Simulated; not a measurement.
# C10S: geometry relaxation (part 1 of 2)

System: C10S (slab, 11 atoms in the cell).
Method: DFT PBE, scalar-relativistic, plane waves, PAW, PAW set soft_1, no spin polarisation.

The structure derives from a Materials Project entry. The input holds or restrains some coordinates. Forces given for the steps count only the free coordinates.

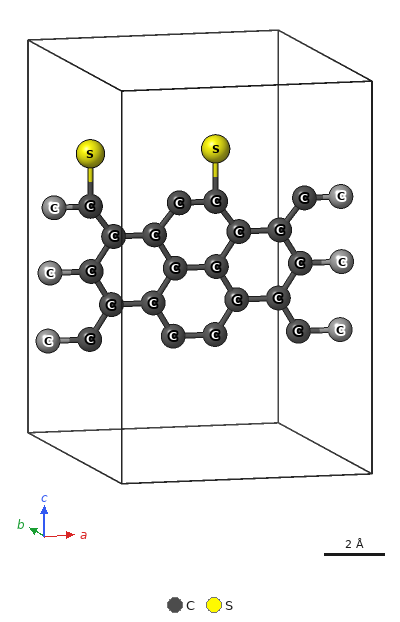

**Figure 1.** The starting structure (ball-and-stick view of the 2 repeat of the cell, with the vacuum cut short, seen slightly off an axis; neighbours outside the cell are drawn fainter). An atom can appear more than once, as a periodic image.

Summary:

- outcome: converged under the restraints of the input
- electrons treated: 46
- free energy: −3401.9449 eV
- work function, top face: 5.01 eV
- work function, bottom face: 6.06 eV
- Fermi energy: −3.704 eV
- gap on the k-point mesh: none (metallic)
- final volume: 745.96 Å³
- work function (upper face): 5.01 eV
- largest force (length of the vector) at the end, held atoms and coordinates included: 6.805 eV/Å
- hardware: 2 threads of Arm Neoverse V1, 24 GiB of memory available, shared host
- wall time: 85 s (CPU time 2.8 min)
- peak memory: 0.88 GiB

Remarks:

The program warns: the exchange-correlation potential is rough where the density is thin.

Input:
```yaml
crystal:
  lattice:
    - [4.2718357705, 0.0, 0.0]
    - [-2.1359178852, 8.6110540228, 0.0]
    - [0.0, 0.0, 20.2788015587]
  atoms:
    - { symbol: C, position: [0.1564123854, 0.9794914374, 0.1972503152] }
    - { symbol: C, position: [0.823079052, 0.9794914374, 0.1972503152] }
    - { symbol: C, position: [0.6461581041, 0.9589828748, 0.2574344417] }
    - { symbol: C, position: [0.3128247708, 0.9589828748, 0.2574344417] }
    - { symbol: C, position: [0.1338042381, 0.9383827998, 0.3175270229] }
    - { symbol: C, position: [0.804577907, 0.9383826011, 0.3175270277] }
    - { symbol: C, position: [0.6222260717, 0.917668626, 0.3778997877] }
    - { symbol: C, position: [0.2954419668, 0.9176686383, 0.3778996956] }
    - { symbol: C, position: [0.0947392598, 0.8987954532, 0.432904798] }
    - { symbol: C, position: [0.8040521936, 0.8987947219, 0.4329053437] }
    - { symbol: S, position: [0.0947392598, 0.8987954532, 0.5226542371] }
basis:
  ecutwfc: 420
kpoints:
  mp_grid: { grid: [7, 3, 1] }
hamiltonian:
  xc: pbe
  pseudopotentials: { kind: paw, paw: { folder: soft_1 } }
scf:
  occupations: { method: gaussian, width: 0.1 }
output:
  forces: true
  eigenvalues: true
  write_density: true
  write_potential: true
  elf: true
  volumetric_format: npy
relax:
  adjacent_minimum: "off"
  f_tol: 0.025
  max_steps: 16
  constraints: [{ sites: [0, 1, 2, 3, 4, 5, 6, 7, 8, 9] }, { sites: [10], fix: xy }]
efield:
  axis: 3
  dipole_correction: true
  ramp_width: 0.04
```

Launch command:
```bash
dft run input.yaml --threads 2 --pin off --max-ram 6144MiB --backend cpu --events-out ev --progress --plain --runs-dir out
```

Log:
```
Engine: dft, aarch64-unknown-linux-gnu
Pseudopotentials: kind: paw
Pseudopotential: C, paw, valence charge 4, recommended cutoff 420 eV (normal), [file]
Pseudopotential: S, paw, valence charge 6, recommended cutoff 420 eV (normal), [file]
Functional definition: PBE
  parameter kappa = 0.804
  parameter beta = 0.06672455060314922
  exchange = pbe_x(kappa = kappa, mu = beta*pi^2/3)
  correlation = pbe_c(beta = beta)
Crystal: 11 atoms, lattice volume = 745.956 Å³
Basis set: ecut = 420 eV, 14525 PW (Γ), exchange–correlation on 60×120×288 points (8 copies of the dense FFT grid, shifted against one another)
Bands: 34, of which v1, the nominal top of the filled ones, is band 23 counted from 1 (22 counted from 0)
Symmetry: 1 space group operations
Space group: P1 (ITA 1), of the structure as read, at distance tolerance 9.1e-5 Å
k-points: 11 of 21 (time reversal used)
Non-local potential: C, projectors of the file, l = 0: 2, l = 1: 2, l = 2: 1
Non-local potential: S, projectors of the file, l = 0: 2, l = 1: 2, l = 2: 1
PAW form: soft (Blöchl's): semilocal exchange-correlation on the pseudo side does not see the compensation charge
PAW one-centre angular grid: C, 110 points (default); XC on 64 Gauss nodes
PAW one-centre angular grid: S, 110 points (default); XC on 64 Gauss nodes
Initial density: superposition of atomic densities (neutral atoms: chi_scale 0, normalization atom)
Initial wavefunctions: pseudopotential atomic-orbital guess
Functional: x = pbe(κ = 0.804, μ = 0.2195149727645171), c = pbe(β = 0.06672455060314922)
SCF iter   1: F=—  HF=-3409.537685 eV  |F-HF|=—  |Δ(HF+E_count)|=         —  Δρ=5.39e-2  dr2=5.41e1  ethr=3.10e-3  p=0.000 e·Å  D=1.23e-7 V/Å  ΔV_dip=-0.00 eV  dr2_dipole=1.06e1  V_vac-E_F(+/−)=7.53/7.53 eV  ⟨swp⟩=8.5  Hψ=2227  notcnv=0  defer=13
efield: sawtooth ramp at fractional position 0.8400 (placed from the atoms, in the widest stretch of the axis that holds none; the zero of the levels goes with the place), width 0.0400; the density the first Hamiltonian is built on has a dipole p = 0.000 e·Å; the dipole correction subtracts the counter field D = 1.23e-7 V/Å, which shifts the + side's vacuum level by -0.00 eV against the − side's; the planar-averaged density in the ramp window peaks in size at 2.8e-7 e/Å³
preconditioner: auto → LDOS  [insulator: Δε(μ)=0.167 eV  Ē_g=11.861 eV  σ=0.100 eV  W_gap=0.76  n_scr=62 (ndim 8)  ℏωp=8.5 eV  f_vac=0.740  D(μ)=3.90/eV (n_scr^D=16)  ε∞_Penn≈1.5  β→1.0]
SCF iter   2: F=—  HF=-3404.248523 eV  |F-HF|=—  |Δ(HF+E_count)|=    5.29e0  Δρ=3.38e-2  dr2=1.13e1  ethr=3.10e-3  p=0.221 e·Å  D=5.37e-2 V/Å  ΔV_dip=-1.09 eV  dr2_dipole=7.41e-1  V_vac-E_F(+/−)=4.34/5.43 eV  ⟨swp⟩=4.6  Hψ=1166  notcnv=0  defer=39
SCF iter   3: F=—  HF=-3402.240957 eV  |F-HF|=—  |Δ(HF+E_count)|=    2.01e0  Δρ=1.24e-2  dr2=2.07e0  ethr=3.10e-3  p=0.263 e·Å  D=6.38e-2 V/Å  ΔV_dip=-1.29 eV  dr2_dipole=2.41e-1  V_vac-E_F(+/−)=4.87/6.16 eV  ⟨swp⟩=4.3  Hψ=988  notcnv=0  defer=39
SCF iter   4: F=—  HF=-3401.937042 eV  |F-HF|=—  |Δ(HF+E_count)|=   3.04e-1  Δρ=6.45e-3  dr2=5.66e-1  ethr=3.10e-3  p=0.261 e·Å  D=6.33e-2 V/Å  ΔV_dip=-1.28 eV  dr2_dipole=8.85e-2  V_vac-E_F(+/−)=4.85/6.13 eV  ⟨swp⟩=3.9  Hψ=622  notcnv=0  defer=39
SCF iter   5: F=—  HF=-3401.864810 eV  |F-HF|=—  |Δ(HF+E_count)|=   7.22e-2  Δρ=2.84e-3  dr2=8.07e-2  ethr=1.23e-3  p=0.196 e·Å  D=4.75e-2 V/Å  ΔV_dip=-0.96 eV  dr2_dipole=4.43e-4  V_vac-E_F(+/−)=5.16/6.12 eV  ⟨swp⟩=2.7  Hψ=545  notcnv=0  defer=47
SCF iter   6: F=—  HF=-3401.852344 eV  |F-HF|=—  |Δ(HF+E_count)|=   1.25e-2  Δρ=1.27e-3  dr2=1.66e-2  ethr=1.76e-4  p=0.183 e·Å  D=4.44e-2 V/Å  ΔV_dip=-0.90 eV  dr2_dipole=1.46e-4  V_vac-E_F(+/−)=5.20/6.10 eV  ⟨swp⟩=2.0  Hψ=603  notcnv=0  defer=47
SCF iter   7: F=—  HF=-3401.850862 eV  |F-HF|=—  |Δ(HF+E_count)|=   1.48e-3  Δρ=7.95e-4  dr2=6.92e-3  ethr=3.61e-5  p=0.187 e·Å  D=4.53e-2 V/Å  ΔV_dip=-0.92 eV  dr2_dipole=7.55e-4  V_vac-E_F(+/−)=5.17/6.09 eV  ⟨swp⟩=2.0  Hψ=507  notcnv=0  defer=47
SCF iter   8: F=—  HF=-3401.850303 eV  |F-HF|=—  |Δ(HF+E_count)|=   5.58e-4  Δρ=5.01e-4  dr2=3.33e-3  ethr=1.50e-5  p=0.183 e·Å  D=4.43e-2 V/Å  ΔV_dip=-0.90 eV  dr2_dipole=4.51e-4  V_vac-E_F(+/−)=5.18/6.08 eV  ⟨swp⟩=2.5  Hψ=583  notcnv=0  defer=47
SCF iter   9: F=—  HF=-3401.850009 eV  |F-HF|=—  |Δ(HF+E_count)|=   2.94e-4  Δρ=2.35e-4  dr2=8.78e-4  ethr=7.24e-6  p=0.178 e·Å  D=4.31e-2 V/Å  ΔV_dip=-0.87 eV  dr2_dipole=1.92e-4  V_vac-E_F(+/−)=5.20/6.08 eV  ⟨swp⟩=2.3  Hψ=513  notcnv=0  defer=47
SCF iter  10: F=—  HF=-3401.849888 eV  |F-HF|=—  |Δ(HF+E_count)|=   1.21e-4  Δρ=8.83e-5  dr2=1.40e-4  ethr=1.91e-6  p=0.175 e·Å  D=4.23e-2 V/Å  ΔV_dip=-0.86 eV  dr2_dipole=2.97e-5  V_vac-E_F(+/−)=5.21/6.07 eV  ⟨swp⟩=2.5  Hψ=517  notcnv=0  defer=47
SCF iter  11: F=—  HF=-3401.849892 eV  |F-HF|=—  |Δ(HF+E_count)|=   4.48e-6  Δρ=4.43e-5  dr2=3.33e-5  ethr=3.04e-7  p=0.173 e·Å  D=4.20e-2 V/Å  ΔV_dip=-0.85 eV  dr2_dipole=6.47e-6  V_vac-E_F(+/−)=5.22/6.07 eV  ⟨swp⟩=2.6  Hψ=458  notcnv=0  defer=47
SCF iter  12: F=-3401.849888 eV  HF=-3401.849891 eV  |F-HF|=2.55e-6  |Δ(HF+E_count)|=   1.26e-6  Δρ=2.52e-5  dr2=7.01e-6  ethr=3.40e-8  p=0.173 e·Å  D=4.19e-2 V/Å  ΔV_dip=-0.85 eV  dr2_dipole=7.95e-7  V_vac-E_F(+/−)=5.22/6.07 eV  ⟨swp⟩=31.5  Hψ=4859  notcnv=0
SCF 1 converged in 12 iterations: F = -3401.849888 eV  dr2 = 7.01e-6
  greatest PAW one-centre occupation: 0.872 electrons in one spin orbital (limit 2), on the S atom at site 10 (counted from 0), in its partial waves of l = 0
relax step   1: F+E_penalty+E_count = -3401.84988834 eV  Δ(F+E_penalty+E_count) = +0.000e0 eV  max|allowed force component| = 1.906e0 eV/Å  Δτ_max = 0.0000 Å  (12 SCF iters, dr2 threshold 1.56e-5 eV, accepted)
Initial density: handed on by an earlier stage of this run
Initial wavefunctions: those handed on with the density
iter 1 solved again at ethr=2.92e-5 eV; its pass at ethr=3.10e-3 eV (dr2=1.35e-2 eV) is discarded
SCF iter   1: F=—  HF=-3401.915566 eV  |F-HF|=—  |Δ(HF+E_count)|=         —  Δρ=1.19e-3  dr2=1.40e-2  ethr=2.92e-5  p=0.173 e·Å  D=4.19e-2 V/Å  ΔV_dip=-0.85 eV  dr2_dipole=1.93e-3  V_vac-E_F(+/−)=5.22/6.06 eV  ⟨swp⟩=2.4  Hψ=1307  notcnv=0  defer=64
efield: sawtooth ramp at fractional position 0.8400 (handed on by an earlier solve), width 0.0400; the density the first Hamiltonian is built on has a dipole p = 0.173 e·Å; the dipole correction subtracts the counter field D = 4.19e-2 V/Å, which shifts the + side's vacuum level by -0.85 eV against the − side's; the planar-averaged density in the ramp window peaks in size at 5.0e-7 e/Å³
preconditioner: auto → LDOS  [metal: Δε(μ)=0.000 eV  Ē_g=11.880 eV  σ=0.100 eV  W_gap=0.00  n_scr=62 (ndim 8)  ℏωp=9.1 eV  f_vac=0.762  D(μ)=3.22/eV (n_scr^D=10)  β→1.0]
SCF iter   2: F=—  HF=-3401.918723 eV  |F-HF|=—  |Δ(HF+E_count)|=   3.16e-3  Δρ=1.20e-3  dr2=3.01e-2  ethr=2.92e-5  p=0.202 e·Å  D=4.90e-2 V/Å  ΔV_dip=-0.99 eV  dr2_dipole=4.12e-4  V_vac-E_F(+/−)=5.07/6.07 eV  ⟨swp⟩=2.9  Hψ=616  notcnv=0  defer=64
SCF iter   3: F=—  HF=-3401.913486 eV  |F-HF|=—  |Δ(HF+E_count)|=   5.24e-3  Δρ=4.09e-4  dr2=3.29e-3  ethr=2.92e-5  p=0.187 e·Å  D=4.54e-2 V/Å  ΔV_dip=-0.92 eV  dr2_dipole=4.45e-5  V_vac-E_F(+/−)=5.14/6.07 eV  ⟨swp⟩=2.5  Hψ=582  notcnv=0  defer=64
SCF iter   4: F=—  HF=-3401.912889 eV  |F-HF|=—  |Δ(HF+E_count)|=   5.97e-4  Δρ=8.52e-5  dr2=1.34e-4  ethr=7.16e-6  p=0.187 e·Å  D=4.54e-2 V/Å  ΔV_dip=-0.92 eV  dr2_dipole=3.41e-5  V_vac-E_F(+/−)=5.15/6.07 eV  ⟨swp⟩=2.5  Hψ=473  notcnv=0  defer=64
SCF iter   5: F=-3401.912841 eV  HF=-3401.912869 eV  |F-HF|=2.79e-5  |Δ(HF+E_count)|=   2.00e-5  Δρ=4.09e-5  dr2=3.07e-5  ethr=2.17e-7  p=0.189 e·Å  D=4.58e-2 V/Å  ΔV_dip=-0.93 eV  dr2_dipole=6.79e-6  V_vac-E_F(+/−)=5.14/6.07 eV  ⟨swp⟩=22.5  Hψ=4329  notcnv=0
SCF 2 converged in 5 iterations: F = -3401.912841 eV  dr2 = 3.07e-5
  greatest PAW one-centre occupation: 0.871 electrons in one spin orbital (limit 2), on the S atom at site 10 (counted from 0), in its partial waves of l = 0
relax step   2: F+E_penalty+E_count = -3401.91284138 eV  Δ(F+E_penalty+E_count) = -6.295e-2 eV  max|allowed force component| = 1.183e0 eV/Å  Δτ_max = 0.0405 Å  (5 SCF iters, dr2 threshold 1.00e-4 eV, accepted)
SCF iter   1: F=—  HF=-3401.951824 eV  |F-HF|=—  |Δ(HF+E_count)|=         —  Δρ=1.85e-3  dr2=3.23e-2  ethr=6.97e-4  p=0.189 e·Å  D=4.58e-2 V/Å  ΔV_dip=-0.93 eV  dr2_dipole=4.42e-3  V_vac-E_F(+/−)=5.13/6.06 eV  ⟨swp⟩=4.0  Hψ=993  notcnv=0  defer=61
efield: sawtooth ramp at fractional position 0.8400 (handed on by an earlier solve), width 0.0400; the density the first Hamiltonian is built on has a dipole p = 0.189 e·Å; the dipole correction subtracts the counter field D = 4.58e-2 V/Å, which shifts the + side's vacuum level by -0.93 eV against the − side's; the planar-averaged density in the ramp window peaks in size at 4.6e-7 e/Å³
preconditioner: auto → LDOS  [metal: Δε(μ)=0.000 eV  Ē_g=11.945 eV  σ=0.100 eV  W_gap=0.00  n_scr=62 (ndim 8)  ℏωp=9.1 eV  f_vac=0.764  D(μ)=3.22/eV (n_scr^D=10)  β→1.0]
SCF iter   2: F=—  HF=-3401.956843 eV  |F-HF|=—  |Δ(HF+E_count)|=   5.02e-3  Δρ=1.77e-3  dr2=6.45e-2  ethr=7.01e-5  p=0.237 e·Å  D=5.76e-2 V/Å  ΔV_dip=-1.17 eV  dr2_dipole=9.51e-4  V_vac-E_F(+/−)=4.89/6.06 eV  ⟨swp⟩=2.7  Hψ=781  notcnv=0  defer=60
SCF iter   3: F=—  HF=-3401.945423 eV  |F-HF|=—  |Δ(HF+E_count)|=   1.14e-2  Δρ=6.50e-4  dr2=8.38e-3  ethr=7.01e-5  p=0.213 e·Å  D=5.16e-2 V/Å  ΔV_dip=-1.05 eV  dr2_dipole=1.17e-4  V_vac-E_F(+/−)=5.01/6.06 eV  ⟨swp⟩=2.7  Hψ=645  notcnv=0  defer=60
SCF iter   4: F=—  HF=-3401.943852 eV  |F-HF|=—  |Δ(HF+E_count)|=   1.57e-3  Δρ=1.41e-4  dr2=3.30e-4  ethr=1.82e-5  p=0.213 e·Å  D=5.18e-2 V/Å  ΔV_dip=-1.05 eV  dr2_dipole=7.19e-5  V_vac-E_F(+/−)=5.01/6.06 eV  ⟨swp⟩=2.1  Hψ=453  notcnv=0  defer=60
SCF iter   5: F=-3401.943727 eV  HF=-3401.943794 eV  |F-HF|=6.71e-5  |Δ(HF+E_count)|=   5.78e-5  Δρ=6.75e-5  dr2=7.53e-5  ethr=1.90e-7  p=0.216 e·Å  D=5.24e-2 V/Å  ΔV_dip=-1.06 eV  dr2_dipole=1.43e-5  V_vac-E_F(+/−)=5.00/6.06 eV  ⟨swp⟩=22.9  Hψ=4514  notcnv=0
SCF 3 converged in 5 iterations: F = -3401.943727 eV  dr2 = 7.53e-5
relax step   3: F+E_penalty+E_count = -3401.94372692 eV  Δ(F+E_penalty+E_count) = -3.089e-2 eV  max|allowed force component| = 2.409e-1 eV/Å  Δτ_max = 0.0613 Å  (5 SCF iters, dr2 threshold 8.74e-5 eV, accepted)
SCF iter   1: F=—  HF=-3401.945071 eV  |F-HF|=—  |Δ(HF+E_count)|=         —  Δρ=3.02e-4  dr2=8.01e-4  ethr=1.64e-5  p=0.216 e·Å  D=5.24e-2 V/Å  ΔV_dip=-1.06 eV  dr2_dipole=4.24e-5  V_vac-E_F(+/−)=5.00/6.06 eV  ⟨swp⟩=2.0  Hψ=824  notcnv=0  defer=23
efield: sawtooth ramp at fractional position 0.8400 (handed on by an earlier solve), width 0.0400; the density the first Hamiltonian is built on has a dipole p = 0.216 e·Å; the dipole correction subtracts the counter field D = 5.24e-2 V/Å, which shifts the + side's vacuum level by -1.06 eV against the − side's; the planar-averaged density in the ramp window peaks in size at 5.0e-7 e/Å³
preconditioner: auto → LDOS  [metal: Δε(μ)=0.000 eV  Ē_g=11.895 eV  σ=0.100 eV  W_gap=0.00  n_scr=62 (ndim 8)  ℏωp=9.1 eV  f_vac=0.763  D(μ)=3.22/eV (n_scr^D=10)  β→1.0]
SCF iter   2: F=—  HF=-3401.945224 eV  |F-HF|=—  |Δ(HF+E_count)|=   1.53e-4  Δρ=2.82e-4  dr2=1.52e-3  ethr=1.74e-6  p=0.210 e·Å  D=5.08e-2 V/Å  ΔV_dip=-1.03 eV  dr2_dipole=4.33e-5  V_vac-E_F(+/−)=5.03/6.06 eV  ⟨swp⟩=2.1  Hψ=719  notcnv=0  defer=26
SCF iter   3: F=—  HF=-3401.944938 eV  |F-HF|=—  |Δ(HF+E_count)|=   2.86e-4  Δρ=9.51e-5  dr2=1.74e-4  ethr=1.74e-6  p=0.213 e·Å  D=5.17e-2 V/Å  ΔV_dip=-1.05 eV  dr2_dipole=2.88e-7  V_vac-E_F(+/−)=5.01/6.06 eV  ⟨swp⟩=2.5  Hψ=571  notcnv=0  defer=26
SCF iter   4: F=—  HF=-3401.944909 eV  |F-HF|=—  |Δ(HF+E_count)|=   2.91e-5  Δρ=2.63e-5  dr2=9.27e-6  ethr=3.77e-7  p=0.213 e·Å  D=5.17e-2 V/Å  ΔV_dip=-1.05 eV  dr2_dipole=3.77e-8  V_vac-E_F(+/−)=5.01/6.06 eV  ⟨swp⟩=2.2  Hψ=463  notcnv=0  defer=26
SCF iter   5: F=-3401.944908 eV  HF=-3401.944908 eV  |F-HF|=4.28e-7  |Δ(HF+E_count)|=   2.85e-7  Δρ=1.67e-5  dr2=3.04e-6  ethr=7.88e-9  p=0.213 e·Å  D=5.17e-2 V/Å  ΔV_dip=-1.05 eV  dr2_dipole=2.51e-7  V_vac-E_F(+/−)=5.01/6.06 eV  ⟨swp⟩=19.7  Hψ=3698  notcnv=0
SCF 4 converged in 5 iterations: F = -3401.944908 eV  dr2 = 3.04e-6
relax step   4: F+E_penalty+E_count = -3401.94490807 eV  Δ(F+E_penalty+E_count) = -1.181e-3 eV  max|allowed force component| = 2.463e-3 eV/Å  Δτ_max = 0.0094 Å  (5 SCF iters, dr2 threshold 3.63e-6 eV, accepted)
iter 1 solved again at ethr=6.62e-9 eV; its pass at ethr=3.10e-3 eV (dr2=3.04e-6 eV) is discarded
SCF iter   1: F=—  HF=-3401.944880 eV  |F-HF|=—  |Δ(HF+E_count)|=         —  Δρ=1.67e-5  dr2=3.04e-6  ethr=6.62e-9  p=0.213 e·Å  D=5.17e-2 V/Å  ΔV_dip=-1.05 eV  dr2_dipole=2.45e-7  V_vac-E_F(+/−)=5.01/6.06 eV  ⟨swp⟩=1.0  Hψ=1012  notcnv=0
efield: sawtooth ramp at fractional position 0.8400 (handed on by an earlier solve), width 0.0400; the density the first Hamiltonian is built on has a dipole p = 0.213 e·Å; the dipole correction subtracts the counter field D = 5.17e-2 V/Å, which shifts the + side's vacuum level by -1.05 eV against the − side's; the planar-averaged density in the ramp window peaks in size at 4.6e-7 e/Å³
preconditioner: auto → LDOS  [metal: Δε(μ)=0.000 eV  Ē_g=11.901 eV  σ=0.100 eV  W_gap=0.00  n_scr=62 (ndim 8)  ℏωp=9.1 eV  f_vac=0.763  D(μ)=3.22/eV (n_scr^D=10)  β→1.0]
SCF iter   2: F=—  HF=-3401.944909 eV  |F-HF|=—  |Δ(HF+E_count)|=   2.98e-5  Δρ=1.36e-5  dr2=2.40e-6  ethr=6.61e-9  p=0.213 e·Å  D=5.17e-2 V/Å  ΔV_dip=-1.05 eV  dr2_dipole=1.31e-7  V_vac-E_F(+/−)=5.01/6.06 eV  ⟨swp⟩=2.5  Hψ=644  notcnv=0
SCF iter   3: F=—  HF=-3401.944909 eV  |F-HF|=—  |Δ(HF+E_count)|=   4.12e-9  Δρ=1.02e-5  dr2=1.37e-6  ethr=5.22e-9  p=0.213 e·Å  D=5.17e-2 V/Å  ΔV_dip=-1.05 eV  dr2_dipole=1.08e-7  V_vac-E_F(+/−)=5.01/6.06 eV  ⟨swp⟩=2.0  Hψ=519  notcnv=0
SCF iter   4: F=—  HF=-3401.944910 eV  |F-HF|=—  |Δ(HF+E_count)|=   5.46e-7  Δρ=4.65e-6  dr2=2.88e-7  ethr=2.99e-9  p=0.213 e·Å  D=5.17e-2 V/Å  ΔV_dip=-1.05 eV  dr2_dipole=2.42e-8  V_vac-E_F(+/−)=5.01/6.06 eV  ⟨swp⟩=2.5  Hψ=466  notcnv=0
SCF iter   5: F=-3401.944910 eV  HF=-3401.944910 eV  |F-HF|=8.27e-9  |Δ(HF+E_count)|=   1.04e-7  Δρ=9.77e-7  dr2=1.24e-8  ethr=2.17e-10  p=0.213 e·Å  D=5.17e-2 V/Å  ΔV_dip=-1.05 eV  dr2_dipole=2.37e-9  V_vac-E_F(+/−)=5.01/6.06 eV  ⟨swp⟩=15.3  Hψ=3056  notcnv=0
SCF 5 converged in 5 iterations: F = -3401.944910 eV  dr2 = 1.24e-8
relax step   5: F+E_penalty+E_count = -3401.94491002 eV  Δ(F+E_penalty+E_count) = -1.951e-6 eV  max|allowed force component| = 2.510e-3 eV/Å  Δτ_max = 0.0000 Å  (5 SCF iters, accepted)
```

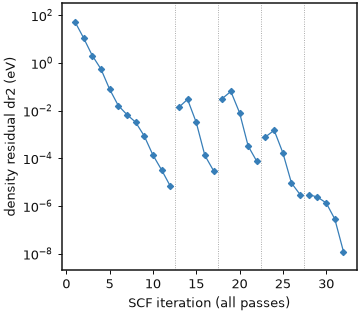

**Figure 2.** Convergence of the self-consistent field: density residual dr2 against the SCF iteration. The dotted lines part the SCF passes of the relaxation: geometry steps, rejected trials and re-solves on a re-selected basis. The 5 passes take 5 to 12 iterations each, 32 in all.
